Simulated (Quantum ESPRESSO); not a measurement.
LiHfSe$_{2}$: fields calculation (part 1 of 2)

System: LiHfSe$_{2}$ (P1, 4 atoms in the cell).
Method: Kohn-Sham DFT of a periodic cell, optB88-vdW, JTH 2.0 LDA, no spin polarisation (Quantum ESPRESSO 7.5).

The structure derives from a Materials Project entry.

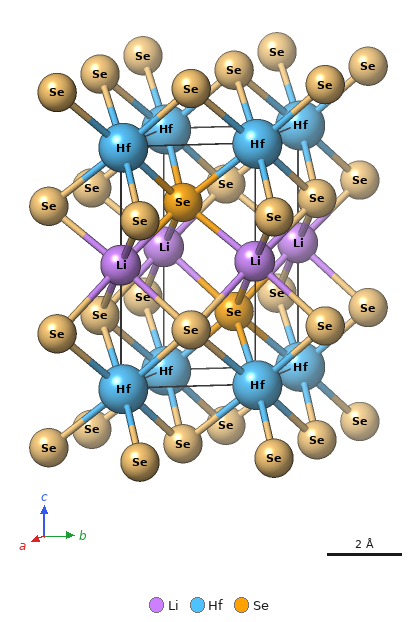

The structure (ball-and-stick view of the cell of the calculation, seen slightly off an axis; neighbours outside the cell are drawn fainter). An atom can appear more than once, as a periodic image.

## Input file
```
&CONTROL
  calculation = 'scf'
  prefix = 'pwscf'
  outdir = './tmp'
  pseudo_dir = './pseudo'
  tprnfor = .true.
  tstress = .true.
  disk_io = 'low'
/
&SYSTEM
  ibrav = 0
  nat = 4
  ntyp = 3
  ecutwfc = 36
  ecutrho = 216
  nbnd = 21
  input_dft = 'vdw-df-obk8'
  occupations = 'smearing'
  smearing = 'mv'
  degauss = 0.00367493
/
&ELECTRONS
  conv_thr = 8d-10
  electron_maxstep = 120
  mixing_beta = 0.5
/
ATOMIC_SPECIES
Li     6.9400 Li.LDA_PW-JTH.UPF
Hf   178.4900 Hf.LDA_PW-JTH.UPF
Se    78.9710 Se.LDA_PW-JTH.UPF
CELL_PARAMETERS angstrom
   3.7059775200    0.0000000000    0.0000000000
  -1.8529887600    3.2094706800    0.0000000000
   0.0000000000    0.0000000000    6.5995639700
ATOMIC_POSITIONS crystal
Li     0.9894876900    0.9943135000    0.5087120300
Hf     0.0114997900    0.0209527100    0.9963524600
Se     0.3093689700    0.6225165600    0.2547945200
Se     0.6896435400    0.3622172300    0.7401409800
K_POINTS automatic
8 8 4 0 0 0
```

## File pp_density.in
```
&INPUTPP
  prefix = 'pwscf'
  outdir = './tmp'
  filplot = 'density.dat'
  plot_num = 0
/
&PLOT
  nfile = 1
  filepp(1) = 'density.dat'
  iflag = 3
  output_format = 6
  fileout = 'density.cube'
/
```

## File pp_potential.in
```
&INPUTPP
  prefix = 'pwscf'
  outdir = './tmp'
  filplot = 'potential.dat'
  plot_num = 11
/
&PLOT
  nfile = 1
  filepp(1) = 'potential.dat'
  iflag = 3
  output_format = 6
  fileout = 'potential.cube'
/
```

## File pp_potential_ks.in
```
&INPUTPP
  prefix = 'pwscf'
  outdir = './tmp'
  filplot = 'potential_ks.dat'
  plot_num = 1
/
&PLOT
  nfile = 1
  filepp(1) = 'potential_ks.dat'
  iflag = 3
  output_format = 6
  fileout = 'potential_ks.cube'
/
```

Run on 1 thread of Intel Xeon (Sapphire Rapids), 16 GiB of memory available, shared host.

Command:
```bash
OMP_NUM_THREADS=1 pw.x -in pw.in > pw.out
OMP_NUM_THREADS=1 pp.x -in pp_density.in > pp_density.out
OMP_NUM_THREADS=1 pp.x -in pp_potential.in > pp_potential.out
OMP_NUM_THREADS=1 pp.x -in pp_potential_ks.in > pp_potential_ks.out
```

## Output
```
This program is part of the open-source Quantum ESPRESSO suite
     for quantum simulation of materials; please cite
         "P. Giannozzi et al., J. Phys.:Condens. Matter 21 395502 (2009);
         "P. Giannozzi et al., J. Phys.:Condens. Matter 29 465901 (2017);
         "P. Giannozzi et al., J. Chem. Phys. 152 154105 (2020);
          URL
     in publications or presentations arising from this work. More details at

     file Li.LDA_PW-JTH.UPF: wavefunction(s)  1S 2S 0S 2P 0P renormalized
     file Hf.LDA_PW-JTH.UPF: wavefunction(s)  5S 5P 6P 5D 0D renormalized
     file Se.LDA_PW-JTH.UPF: wavefunction(s)  0S 4P 0P renormalized

     IMPORTANT: XC functional enforced from input :
     Exchange-correlation= VDW-DF-OBK8
                           (   1   4  23   0   1   0   0)
     Any further DFT definition will be discarded
     Please, verify this is what you really want

     G-vector sticks info
     --------------------
     sticks:   dense  smooth     PW     G-vecs:    dense   smooth      PW
     Sum         745     499    151                28463    15521    2613

     Using Slab Decomposition

     bravais-lattice index     =            0
     lattice parameter (alat)  =       7.0033  a.u.
     unit-cell volume          =     529.7220 (a.u.)^3
     number of atoms/cell      =            4
     number of atomic types    =            3
     number of electrons       =        27.00
     number of Kohn-Sham states=           21
     kinetic-energy cutoff     =      36.0000  Ry
     charge density cutoff     =     216.0000  Ry
     scf convergence threshold =      8.0E-10
     mixing beta               =       0.5000
     number of iterations used =            8  plain     mixing
     Exchange-correlation= VDW-DF-OBK8
                           (   1   4  23   0   1   0   0)

     celldm(1)=   7.003283  celldm(2)=   0.000000  celldm(3)=   0.000000
     celldm(4)=   0.000000  celldm(5)=   0.000000  celldm(6)=   0.000000

     crystal axes: (cart. coord. in units of alat)
               a(1) = (   1.000000   0.000000   0.000000 )
               a(2) = (  -0.500000   0.866025   0.000000 )
               a(3) = (   0.000000   0.000000   1.780789 )

     reciprocal axes: (cart. coord. in units 2 pi/alat)
               b(1) = (  1.000000  0.577350 -0.000000 )
               b(2) = (  0.000000  1.154701  0.000000 )
               b(3) = (  0.000000 -0.000000  0.561549 )

     PseudoPot. # 1 for Li read from file:
     Li.LDA_PW-JTH.UPF
     Pseudo is Projector augmented-wave + core cor, Zval =  3.0
     Generated using ATOMPAW code
     Shape of augmentation charge: BESSEL
     Using radial grid of  865 points,  5 beta functions with:
                l(1) =   0
                l(2) =   0
                l(3) =   0
                l(4) =   1
                l(5) =   1
     Q(r) pseudized with 0 coefficients

     PseudoPot. # 2 for Hf read from file:
     Hf.LDA_PW-JTH.UPF
     Pseudo is Projector augmented-wave + core cor, Zval = 12.0
     Generated using ATOMPAW code
     Shape of augmentation charge: SINC**2
     Using radial grid of 1119 points,  6 beta functions with:
                l(1) =   0
                l(2) =   0
                l(3) =   1
                l(4) =   1
                l(5) =   2
                l(6) =   2
     Q(r) pseudized with 0 coefficients

     PseudoPot. # 3 for Se read from file:
     Se.LDA_PW-JTH.UPF
     Pseudo is Projector augmented-wave + core cor, Zval =  6.0
     Generated using ATOMPAW code
     Shape of augmentation charge: BESSEL
     Using radial grid of 1059 points,  4 beta functions with:
                l(1) =   0
                l(2) =   0
                l(3) =   1
                l(4) =   1
     Q(r) pseudized with 0 coefficients

     atomic species   valence    mass     pseudopotential
     Li                3.00     6.94000     Li( 1.00)
     Hf               12.00   178.49000     Hf( 1.00)
     Se                6.00    78.97100     Se( 1.00)

     No symmetry found

   Cartesian axes

     site n.     atom                  positions (alat units)
         1        Li     tau(   1) = (   0.4923309   0.8611008   0.9059088  )
         2        Hf     tau(   2) = (   0.0010234   0.0181456   1.7742935  )
         3        Se     tau(   3) = (  -0.0018893   0.5391152   0.4537353  )
         4        Se     tau(   4) = (   0.5085349   0.3136893   1.3180349  )

     number of k points=   132  Marzari-Vanderbilt smearing, width (Ry)=  0.0037

     Number of k-points >= 100: set verbosity='high' to print them.

     Dense  grid:    28463 G-vectors     FFT dimensions: (  36,  36,  60)

     Smooth grid:    15521 G-vectors     FFT dimensions: (  27,  27,  48)

     Check: negative core charge=   -0.000010

     Initial potential from superposition of free atoms

     starting charge      26.9936, renormalised to      27.0000

     negative rho (up, down):  1.653E-04 0.000E+00

     %%%%%%%%%%%%%%%%%%%%%%%%%%%%%%%%%%%%%%%%%%%%%%%%%%%%%%%%%%%%%%%%%%%%%%%%
     %                                                                      %
     % You are using vdW-DF, which was implemented by the Thonhauser group. %
     % Please cite the following two papers that made this development      %
     % possible and the two reviews that describe the various versions:     %
     %                                                                      %
     %   T. Thonhauser et al., PRL 115, 136402 (2015).                      %
     %   T. Thonhauser et al., PRB 76, 125112 (2007).                       %
     %   K. Berland et al., Rep. Prog. Phys. 78, 066501 (2015).             %
     %   D.C. Langreth et al., J. Phys.: Condens. Matter 21, 084203 (2009). %
     %                                                                      %
     % If you are calculating stress with vdW-DF, please also cite:         %
     %                                                                      %
     %   R. Sabatini et al., J. Phys.: Condens. Matter 24, 424209 (2012).   %
     %                                                                      %
     %%%%%%%%%%%%%%%%%%%%%%%%%%%%%%%%%%%%%%%%%%%%%%%%%%%%%%%%%%%%%%%%%%%%%%%%

     %%%%%%%%%%%%%%%%%%%%%%%%%%%%%%%%%%%%%%%%%%%%%%%%%%%%%%%%%%%%%%%%%%%%%%%%
     %                                                                      %
     %  vdW-DF NEWS:                                                        %
     %                                                                      %
     %  * vdW-DF3 is now available. DOI: 10.1021/acs.jctc.0c00471           %
     %    use with input_dft = 'vdW-DF3-opt1' or 'vdW-DF3-opt2'             %
     %                                                                      %
     %  * Unscreened and range-separated hybrid vdW-DF-cx functionals       %
     %    DOI: 10.1063/1.4986522 and 10.1088/1361-648X/ac2ad2               %
     %    use with input_dft = 'vdW-DF-cx0'    and 'vdW-DF-ahcx'            %
     %  * Unscreened and range-separated hybrid vdW-DF2-b86r functionals    %
     %    DOI: 10.1063/1.4986522 and DOI: 10.1103/PhysRevX.12.041003        %
     %    use with input_dft = 'vdW-DF2-br0' and 'vdW-DF2-ahbr'             %
     %                                                                      %
     %%%%%%%%%%%%%%%%%%%%%%%%%%%%%%%%%%%%%%%%%%%%%%%%%%%%%%%%%%%%%%%%%%%%%%%%

     Starting wfcs are   43 randomized atomic wfcs

     Self-consistent Calculation

     iteration #  1     ecut=    36.00 Ry     beta= 0.50
     Davidson diagonalization with overlap
     ethr =  1.00E-02,  avg # of iterations =  3.4

     Threshold (ethr) on eigenvalues was too large:
     Diagonalizing with lowered threshold

     Davidson diagonalization with overlap
     ethr =  6.25E-04,  avg # of iterations =  1.5

     negative rho (up, down):  8.256E-04 0.000E+00

     total energy              =   -1096.64071046 Ry
     estimated scf accuracy    <       0.16817030 Ry

     iteration #  2     ecut=    36.00 Ry     beta= 0.50
     Davidson diagonalization with overlap
     ethr =  6.23E-04,  avg # of iterations =  3.1

     negative rho (up, down):  8.600E-04 0.000E+00

     total energy              =   -1096.66640647 Ry
     estimated scf accuracy    <       0.24247583 Ry

     iteration #  3     ecut=    36.00 Ry     beta= 0.50
     Davidson diagonalization with overlap
     ethr =  6.23E-04,  avg # of iterations =  2.0

     negative rho (up, down):  1.222E-03 0.000E+00

     total energy              =   -1096.71279146 Ry
     estimated scf accuracy    <       0.00900761 Ry

     iteration #  4     ecut=    36.00 Ry     beta= 0.50
     Davidson diagonalization with overlap
     ethr =  3.34E-05,  avg # of iterations =  4.5

     negative rho (up, down):  1.492E-03 0.000E+00

     total energy              =   -1096.71374885 Ry
     estimated scf accuracy    <       0.00061542 Ry

     iteration #  5     ecut=    36.00 Ry     beta= 0.50
     Davidson diagonalization with overlap
     ethr =  2.28E-06,  avg # of iterations =  6.2

     negative rho (up, down):  1.480E-03 0.000E+00

     total energy              =   -1096.71384368 Ry
     estimated scf accuracy    <       0.00007126 Ry

     iteration #  6     ecut=    36.00 Ry     beta= 0.50
     Davidson diagonalization with overlap
     ethr =  2.64E-07,  avg # of iterations =  1.9

     negative rho (up, down):  1.457E-03 0.000E+00

     total energy              =   -1096.71385341 Ry
     estimated scf accuracy    <       0.00000723 Ry

     iteration #  7     ecut=    36.00 Ry     beta= 0.50
     Davidson diagonalization with overlap
     ethr =  2.68E-08,  avg # of iterations =  2.1

     negative rho (up, down):  1.441E-03 0.000E+00

     total energy              =   -1096.71385544 Ry
     estimated scf accuracy    <       0.00000181 Ry

     iteration #  8     ecut=    36.00 Ry     beta= 0.50
     Davidson diagonalization with overlap
     ethr =  6.71E-09,  avg # of iterations =  2.0

     negative rho (up, down):  1.436E-03 0.000E+00

     total energy              =   -1096.71385582 Ry
     estimated scf accuracy    <       0.00000004 Ry

     iteration #  9     ecut=    36.00 Ry     beta= 0.50
     Davidson diagonalization with overlap
     ethr =  1.36E-10,  avg # of iterations =  3.8

     negative rho (up, down):  1.432E-03 0.000E+00

     total energy              =   -1096.71385584 Ry
     estimated scf accuracy    <          4.2E-09 Ry

     iteration # 10     ecut=    36.00 Ry     beta= 0.50
     Davidson diagonalization with overlap
     ethr =  1.57E-11,  avg # of iterations =  2.0

     negative rho (up, down):  1.432E-03 0.000E+00

     End of self-consistent calculation

     Number of k-points >= 100: set verbosity='high' to print the bands.

     the Fermi energy is     9.5518 ev

!    total energy              =   -1096.71385584 Ry
     total all-electron energy =     -1096.713856 Ry
     estimated scf accuracy    <          1.3E-10 Ry
     smearing contrib. (-TS)   =      -0.00005582 Ry
     internal energy E=F+TS    =   -1096.71380001 Ry

     The total energy is F=E-TS. E is the sum of the following terms:
     one-electron contribution =     -42.03605000 Ry
     hartree contribution      =      28.66942264 Ry
     xc contribution           =     -53.91962215 Ry
     ewald contribution        =    -108.63535088 Ry
     one-center paw contrib.   =    -920.79219962 Ry

     convergence has been achieved in  10 iterations

     negative rho (up, down):  1.432E-03 0.000E+00

     Forces acting on atoms (cartesian axes, Ry/au):

     atom    1 type  1   force =     0.00172630    0.00082738   -0.00847139
     atom    2 type  2   force =     0.00316028   -0.03153661   -0.00043597
     atom    3 type  3   force =     0.00165962    0.04527936   -0.00827233
     atom    4 type  3   force =    -0.00654620   -0.01457013    0.01717969

     Total force =     0.061252     Total SCF correction =     0.000022

     Computing stress (Cartesian axis) and pressure

     negative rho (up, down):  1.432E-03 0.000E+00
          total   stress  (Ry/bohr**3)                   (kbar)     P=       -0.80
  -0.00012792  -0.00002032   0.00002646          -18.82       -2.99        3.89
  -0.00002032   0.00011669   0.00023262           -2.99       17.17       34.22
   0.00002646   0.00023262  -0.00000503            3.89       34.22       -0.74

=------------------------------------------------------------------------------=
   JOB DONE.
=------------------------------------------------------------------------------=
```

## File pp_density.out
```
This program is part of the open-source Quantum ESPRESSO suite
     for quantum simulation of materials; please cite
         "P. Giannozzi et al., J. Phys.:Condens. Matter 21 395502 (2009);
         "P. Giannozzi et al., J. Phys.:Condens. Matter 29 465901 (2017);
         "P. Giannozzi et al., J. Chem. Phys. 152 154105 (2020);
          URL
     in publications or presentations arising from this work. More details at

     ./tmp/pwscf.save/
     file Li.LDA_PW-JTH.UPF: wavefunction(s)  1S 2S 0S 2P 0P renormalized
     file Hf.LDA_PW-JTH.UPF: wavefunction(s)  5S 5P 6P 5D 0D renormalized
     file Se.LDA_PW-JTH.UPF: wavefunction(s)  0S 4P 0P renormalized

     IMPORTANT: XC functional enforced from input :
     Exchange-correlation= VDW-DF-OBK8
                           (   1   4  23   0   1   0   0)
     Any further DFT definition will be discarded
     Please, verify this is what you really want

     G-vector sticks info
     --------------------
     sticks:   dense  smooth     PW     G-vecs:    dense   smooth      PW
     Sum         745     499    151                28463    15521    2613

     Using Slab Decomposition

     Check: negative core charge=   -0.000010

     negative rho (up, down):  1.432E-03 0.000E+00
```

The Quantum ESPRESSO run behind this (4 atoms in its input) took 5.3 min of wall time on one thread of Intel Xeon Platinum 8488C (Sapphire Rapids). The machine was shared, so the time is rough.
